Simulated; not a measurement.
**RbScS2: a Rb atom hops into a vacancy**

Aim: the barrier for Rb1 to jump 3.79 Å into the empty Rb site beside it, in a 2×2×1 supercell of RbScS2 with one Rb atom removed. The band relaxes its own ends first.

Program: an electronic-structure code. Level of theory: DFT PBE, plane waves, PAW, scalar-relativistic, no spin polarisation. These are calculated values, not measurements.

## 1. The system as given

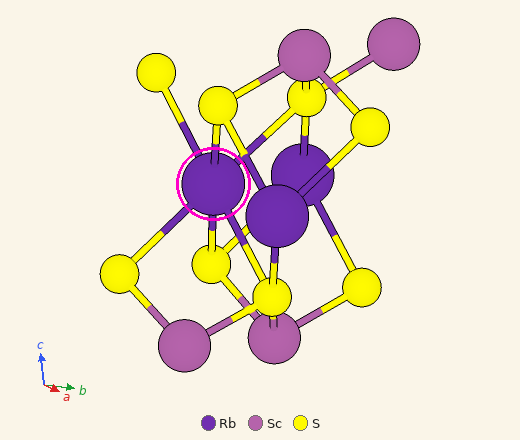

The starting structure, seen slightly off an axis (rubidium purple, scandium pink, sulfur yellow). Each atom of the cell is drawn once, at one copy chosen for all pictures, so bonds across the cell's faces may be missing. Ringed: Rb1.

The empty site lies at (-1.87, 3.27, -0.03) Å, and Rb1 starts at (-0.01, -0.03, 0.01) Å. All atoms were shaken by about 0.02 Å to break the symmetry.

As a file:

```xyz
15
Lattice="3.8202 6.6168 0.0000 -3.8202 6.6168 0.0000 0.0000 -2.2056 7.5329" Properties=species:S:1:pos:R:3 pbc="T T T"
Rb   -0.0079   -0.0269    0.0081
Sc    0.0281    2.1996    3.7507
S     0.0167    0.0014    5.1315
S    -0.0360    4.4195    2.3844
Sc   -1.8738    5.5241    3.7794
S    -1.8581    3.2987    5.1411
S    -1.9186    7.7274    2.3599
Rb    1.8907    3.3245    0.0087
Sc    1.8988    5.5172    3.7437
S     1.9011    3.3376    5.1577
S     1.8956    7.7157    2.3280
Rb   -0.0021    6.6032   -0.0040
Sc    0.0193    8.8113    3.7967
S    -0.0122    6.6210    5.1341
S    -0.0072   11.0475    2.3899
```

## 2. Nudged elastic band

crystal.atoms is the first end and neb.final_atoms the second, which differs in Rb1 alone.

File input.yaml:

```yaml
crystal:
  lattice:
    - [3.82021809, 6.61681184, -1.76e-06]
    - [-3.82021809, 6.61681184, -1.76e-06]
    - [0.0, -2.20560195, 7.53290959]
  atoms:
    - { symbol: Rb, position: [-0.00288321, -0.00082404, 0.00108169] }
    - { symbol: Sc, position: [0.25288222, 0.24551732, 0.49791161] }
    - { symbol: S, position: [0.11582592, 0.11146111, 0.68121244] }
    - { symbol: S, position: [0.38199782, 0.39142451, 0.31652919] }
    - { symbol: Sc, position: [0.25580382, 0.74629331, 0.50171794] }
    - { symbol: S, position: [0.11982641, 0.6062017, 0.68248693] }
    - { symbol: S, position: [0.38503099, 0.88724244, 0.31327379] }
    - { symbol: Rb, position: [0.49886906, 0.00395355, 0.00115028] }
    - { symbol: Sc, position: [0.7482566, 0.25121611, 0.49697303] }
    - { symbol: S, position: [0.61514711, 0.11749234, 0.68468609] }
    - { symbol: S, position: [0.88264498, 0.38644526, 0.30904271] }
    - { symbol: Rb, position: [0.49860392, 0.49916135, -0.00053555] }
    - { symbol: Sc, position: [0.75235551, 0.74730235, 0.50401412] }
    - { symbol: S, position: [0.61231103, 0.61551206, 0.68155241] }
    - { symbol: S, position: [0.88674226, 0.88861741, 0.31726213] }
kpoints:
  mp_grid: { grid: [2, 2, 2] }
magnetization:
  spin_polarized: false
scf:
  occupations: { method: fermi_dirac, width: 0.1 }
hamiltonian:
  pseudopotentials: { kind: paw }
  xc: pbe
basis:
  ecutwfc: 420
neb:
  images: 3
  relax_end_points: true
  climbing: true
  f_tol: 0.05
  max_iterations: 40
  order_check: false
  final_atoms:
    - { symbol: Rb, position: [0.00185845, 0.4915425, -0.00420158] }
    - { symbol: Sc, position: [0.25288222, 0.24551732, 0.49791161] }
    - { symbol: S, position: [0.11582592, 0.11146111, 0.68121244] }
    - { symbol: S, position: [0.38199782, 0.39142451, 0.31652919] }
    - { symbol: Sc, position: [0.25580382, 0.74629331, 0.50171794] }
    - { symbol: S, position: [0.11982641, 0.6062017, 0.68248693] }
    - { symbol: S, position: [0.38503099, 0.88724244, 0.31327379] }
    - { symbol: Rb, position: [0.49886906, 0.00395355, 0.00115028] }
    - { symbol: Sc, position: [0.7482566, 0.25121611, 0.49697303] }
    - { symbol: S, position: [0.61514711, 0.11749234, 0.68468609] }
    - { symbol: S, position: [0.88264498, 0.38644526, 0.30904271] }
    - { symbol: Rb, position: [0.49860392, 0.49916135, -0.00053555] }
    - { symbol: Sc, position: [0.75235551, 0.74730235, 0.50401412] }
    - { symbol: S, position: [0.61231103, 0.61551206, 0.68155241] }
    - { symbol: S, position: [0.88674226, 0.88861741, 0.31726213] }
```

Run with:

```console
$ dft run input.yaml --threads 4 --pin off --max-ram 8192MiB --backend cpu --events-out ev --progress --plain --runs-dir out
```

What it wrote (excerpt; [...] marks lines left out):

```text
Warning: neb: disabling space-group detection — the band's intermediate images generally break the endpoint symmetry, so no spatial operation reduces the k-mesh or symmetrises the density, except that a semilocal band can use its path's symmetry ahead of convergence; time reversal is [...]
Warning: RAYON_NUM_THREADS=4 ignored (pool sized by the plan → 4); use --threads N
[...]
Pseudopotentials: kind: paw
Pseudopotential: Rb, paw, valence charge 9, recommended cutoff 420 eV (normal), Rb.paw
Pseudopotential: Sc, paw, valence charge 11, recommended cutoff 420 eV (normal), Sc.paw
Pseudopotential: S, paw, valence charge 6, recommended cutoff 420 eV (normal), S.paw
Functional definition: PBE
[...]
parallel-image band execution: 3 concurrent image workers
NEB image 0
Crystal: 15 atoms, lattice volume = 380.829 Å³
Basis set: ecut = 420 eV, 7453 PW (Γ), exchange–correlation on 108×108×108 points (8 copies of the dense FFT grid, shifted against one another)
Bands: 75, of which v1, the nominal top of the filled ones, is band 60 counted from 1 (59 counted from 0)
Symmetry: 1 space group operations
k-points: 8
[...]
SCF iter   1: F=—  HF=-25586.895031 eV  |F-HF|=—  |Δ(HF+E_count)|=         —  Δρ=2.49e-3  dr2=4.08e-2  ethr=1.77e-3  ⟨swp⟩=6.2  Hψ=2552  notcnv=0
[...]
NSCF: frozen V_eff on 8 k-points
NEB image 4
[...]
NSCF: frozen V_eff on 8 k-points
NEB end point (image 0): max|allowed force component| = 3.483e-1 eV/Å (the criterion of neb.relax_end_points is 1.000e-2)
NEB end point (image 4): max|allowed force component| = 5.382e-1 eV/Å (the criterion of neb.relax_end_points is 1.000e-2)
NEB image 0, for its relaxation
[...]
NEB image 0, for its relaxation
[...]
NEB image 0, for its relaxation
[...]
NEB image 0, for its relaxation
[...]
NEB image 0
[...]
NSCF: frozen V_eff on 8 k-points
NEB end point (image 0): relaxed in 25 SCF iterations, 0.055194 eV lower, largest move of an atom 0.051 Å; not tested for a saddle point
NEB image 4, for its relaxation
[...]
SCF iter   1: F=—  HF=-25586.877449 eV  |F-HF|=—  |Δ(HF+E_count)|=         —  Δρ=2.28e-6  dr2=6.22e-8  ethr=5.28e-11  ⟨swp⟩=1.0  Hψ=1696  notcnv=0
[...]
```

## 3. The log goes on

Output, continued (excerpt; [...] marks lines left out):

```text
SCF iter   2: F=—  HF=-25586.877562 eV  |F-HF|=—  |Δ(HF+E_count)|=   1.14e-4  Δρ=1.91e-6  dr2=3.21e-8  ethr=5.23e-11  ⟨swp⟩=4.0  Hψ=1855  notcnv=0
[...]
NEB image 4, for its relaxation
[...]
NEB image 4, for its relaxation
[...]
NEB image 4
[...]
NSCF: frozen V_eff on 8 k-points
NEB end point (image 4): relaxed in 21 SCF iterations, 0.063275 eV lower, largest move of an atom 0.056 Å; not tested for a saddle point
NEB image 1
[...]
NEB image 2
[...]
NEB image 3
[...]
NEB iter   1: max|band force component| = 2.119e0 eV/Å  barrier→ = 1.4827 eV  barrier← = 1.4827 eV  Δτ_max = 0.2000 Å  (50 SCF iters)
[...]
NEB iter   2: max|band force component| = 3.837e-1 eV/Å  barrier→ = 0.8063 eV  barrier← = 0.8063 eV  CI = image 2  Δτ_max = 0.0933 Å  (33 SCF iters)
NEB image 1
[...]
SCF iter   2: F=—  HF=-25586.589572 eV  |F-HF|=—  |Δ(HF+E_count)|=   7.08e-4  Δρ=1.43e-3  dr2=1.63e-2  ethr=2.34e-5  ⟨swp⟩=2.0  Hψ=944  notcnv=0
```

## 4. The output, continued

The log, continued (excerpt; [...] marks lines left out):

```text
SCF iter   3: F=—  HF=-25586.585163 eV  |F-HF|=—  |Δ(HF+E_count)|=   4.41e-3  Δρ=5.12e-4  dr2=3.04e-3  ethr=1.37e-5  ⟨swp⟩=2.0  Hψ=897  notcnv=0
[...]
NEB image 2
[...]
NEB image 3
[...]
NEB iter   3: max|band force component| = 9.483e-2 eV/Å  barrier→ = 0.7300 eV  barrier← = 0.7300 eV  CI = image 2  Δτ_max = 0.0534 Å  (27 SCF iters)
[...]
NEB iter   4: max|band force component| = 5.009e-2 eV/Å  barrier→ = 0.7237 eV  barrier← = 0.7236 eV  CI = image 2  Δτ_max = 0.0154 Å  (24 SCF iters)
[...]
NEB iter   5: max|band force component| = 1.333e-2 eV/Å  barrier→ = 0.7223 eV  barrier← = 0.7222 eV  CI = image 2  Δτ_max = 0.0000 Å  (21 SCF iters)
SCF converged after 7 iterations
Free energy (F): -25586.218630 eV
[...]
E sigma→0 (E₀):  -25586.132366 eV
Entropy (-TS):   -0.172528 eV (-11.502 meV/atom)
Fermi energy:    5.413074 eV
[...]
--- Forces (eV/Å), atoms counted from 1 ---
[...]
    - { symbol: Sc, position: [0.2538489695560682, 0.7377451419249086, 0.48948034252426204] }
    - { symbol: S, position: [0.10979420328958413, 0.6201214448757836, 0.6816636268733505] }
    - { symbol: S, position: [0.38578220601195845, 0.8952597654264948, 0.31363330841340875] }
    - { symbol: Rb, position: [0.5511202423330135, -0.03101780081542885, -0.004114027868981815] }
    - { symbol: Sc, position: [0.7481766131333633, 0.24157115861876793, 0.4951317283456601] }
    - { symbol: S, position: [0.6172844077510917, 0.12457834311346197, 0.693446787754172] }
    - { symbol: S, position: [0.8720776552663307, 0.4043825003187302, 0.342691466066995] }
    - { symbol: Rb, position: [0.4496650710392989, 0.530102976338015, 0.0022065762203327876] }
    - { symbol: Sc, position: [0.7469211357960598, 0.7613527832138384, 0.508613105264651] }
    - { symbol: S, position: [0.6149826775674747, 0.6038352119608029, 0.6844611716597845] }
    - { symbol: S, position: [0.8909728887710151, 0.8789719575835366, 0.3164364710749852] }
```

Run time: 1.8 min. Hardware: 4 threads of Arm Neoverse V1, shared host; peak memory 1.6 GiB.

## 5. What the band shows

The 3 inner images lie between the fixed ends 0 and 4. Energy is taken from image 0, and the path length is the program's own coordinate along the band.

| image | path (Å) | energy (eV) | Rb1 x y z (Å) | band force (eV/Å) |
| --- | --- | --- | --- | --- |
| 0 | 0.000 | 0.0000 | 0.00 0.00 -0.01 | - |
| 1 | 0.996 | 0.3440 | -0.45 0.79 0.00 | 0.010 |
| 2* | 1.993 | 0.7223 | -0.95 1.66 -0.01 | 0.013 |
| 3 | 2.985 | 0.3465 | -1.46 2.52 -0.02 | 0.010 |
| 4 | 3.977 | 0.0001 | -1.90 3.31 -0.01 | - |

The star marks the climbing image.

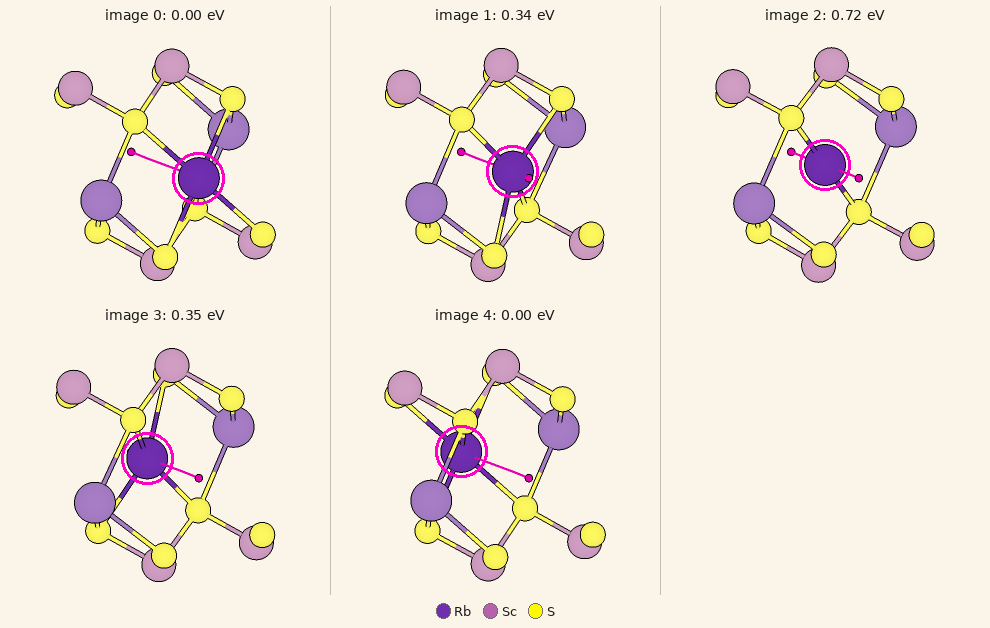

The images of the last band, seen from a free direction. Ringed: Rb1. The magenta line is the track of the ringed atom over the whole band, with dots at its ends. Each atom of the cell is drawn once, at one copy chosen for all pictures, so bonds across the cell's faces may be missing; the others are paled. Sticks join atoms closer than a bonding distance in each image.

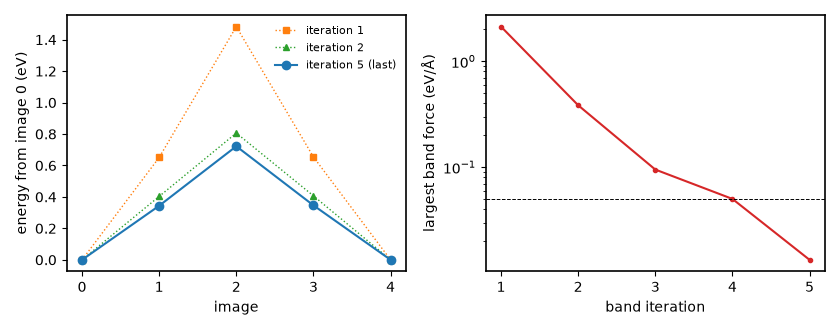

Left: energy of each image for early iterations and the last one (lines only join the points; early values far above the last band run off the scale). Right: the largest band force by iteration, with the threshold dashed.

How the highest energy settled:

| iteration | highest image above image 0 (eV) | largest band force (eV/Å) |
| --- | --- | --- |
| 1 | 1.4827 | 2.119 |
| 2 | 0.8063 | 0.384 |
| 3 | 0.7300 | 0.095 |
| 4 | 0.7237 | 0.050 |
| 5 | 0.7223 | 0.013 |

The band as a trajectory file:

```xyz
15
Lattice="3.820 6.617 0.000 -3.820 6.617 0.000 0.000 -2.206 7.533" Properties=species:S:1:pos:R:3 pbc="T T T" image=0 dE=0.0000
Rb    0.002    0.002   -0.006
Sc   -0.019    2.208    3.761
S     0.002    0.006    5.140
S     0.002    4.409    2.381
Sc   -1.908    5.503    3.752
S    -1.908    3.304    5.146
S    -1.909    7.725    2.380
Rb    1.912    3.310   -0.006
Sc    1.912    5.528    3.769
S     1.912    3.307    5.141
S     1.912    7.728    2.375
Rb    0.002    6.619   -0.006
Sc    0.023    8.824    3.761
S     0.002    6.623    5.140
S     0.002   11.026    2.381
15
Lattice="3.820 6.617 0.000 -3.820 6.617 0.000 0.000 -2.206 7.533" Properties=species:S:1:pos:R:3 pbc="T T T" image=1 dE=0.3440
Rb   -0.445    0.791    0.001
Sc   -0.034    2.248    3.776
S     0.072    0.058    5.023
S     0.033    4.362    2.334
Sc   -1.874    5.494    3.712
S    -1.961    3.331    5.147
S    -1.930    7.761    2.370
Rb    2.182    3.395   -0.024
Sc    1.926    5.501    3.743
S     1.891    3.350    5.189
S     1.805    7.733    2.486
Rb   -0.220    6.471    0.011
Sc   -0.032    8.843    3.810
S     0.026    6.565    5.142
S     0.029   11.045    2.379
15
Lattice="3.820 6.617 0.000 -3.820 6.617 0.000 0.000 -2.206 7.533" Properties=species:S:1:pos:R:3 pbc="T T T" image=2 dE=0.7223
Rb   -0.952    1.656   -0.007
Sc   -0.019    2.266    3.789
S     0.130    0.033    4.937
S     0.034    4.344    2.295
Sc   -1.849    5.482    3.687
S    -1.950    3.326    5.135
S    -1.946    7.785    2.363
Rb    2.224    3.450   -0.031
Sc    1.935    5.457    3.730
S     1.882    3.379    5.224
S     1.787    7.690    2.581
Rb   -0.307    6.478    0.017
Sc   -0.055    8.858    3.831
S     0.043    6.555    5.156
S     0.046   11.013    2.384
15
Lattice="3.820 6.617 0.000 -3.820 6.617 0.000 0.000 -2.206 7.533" Properties=species:S:1:pos:R:3 pbc="T T T" image=3 dE=0.3465
Rb   -1.456    2.518   -0.016
Sc   -0.010    2.222    3.775
S     0.112   -0.010    5.032
S     0.025    4.373    2.329
Sc   -1.872    5.497    3.709
S    -1.933    3.295    5.139
S    -1.930    7.775    2.377
Rb    2.137    3.458   -0.025
Sc    1.950    5.475    3.743
S     1.883    3.361    5.185
S     1.844    7.665    2.496
Rb   -0.266    6.533    0.010
Sc   -0.030    8.846    3.806
S     0.026    6.579    5.149
S     0.057   11.009    2.371
15
Lattice="3.820 6.617 0.000 -3.820 6.617 0.000 0.000 -2.206 7.533" Properties=species:S:1:pos:R:3 pbc="T T T" image=4 dE=0.0001
Rb   -1.902    3.306   -0.008
Sc    0.004    2.194    3.750
S     0.005   -0.006    5.144
S     0.005    4.417    2.376
Sc   -1.925    5.516    3.758
S    -1.907    3.314    5.136
S    -1.908    7.717    2.379
Rb    1.918    3.315   -0.009
Sc    1.936    5.514    3.758
S     1.915    3.315    5.137
S     1.915    7.716    2.381
Rb    0.000    6.619   -0.009
Sc    0.004    8.836    3.765
S     0.005    6.614    5.140
S     0.006   11.037    2.372
```

## 6. Outcome

```
                    quantity                                                                   value
      relaxation of the ends  0.055 eV lower, moves up to 0.05 Å; 0.063 eV lower, moves up to 0.06 Å
            barrier forwards                                                                0.722 eV
           barrier backwards                                                                0.722 eV
second end relative to first                                                                0.000 eV
               highest image                                                   2 of 0 to 4, climbing
             band iterations                                                                       5
```

What this shows: The barrier from the first end is 0.72 eV, 28 times kT at 300 K; with a typical attempt rate of 10^13 per second that is roughly 10^1 events a second. The ends differ by 1 meV at most. The input switches the test of curvatures off, so the top was not shown to be a first-order saddle. In 15 atoms the vacancy feels its images, and neither cell size nor mesh was tested. The k-mesh is coarse.
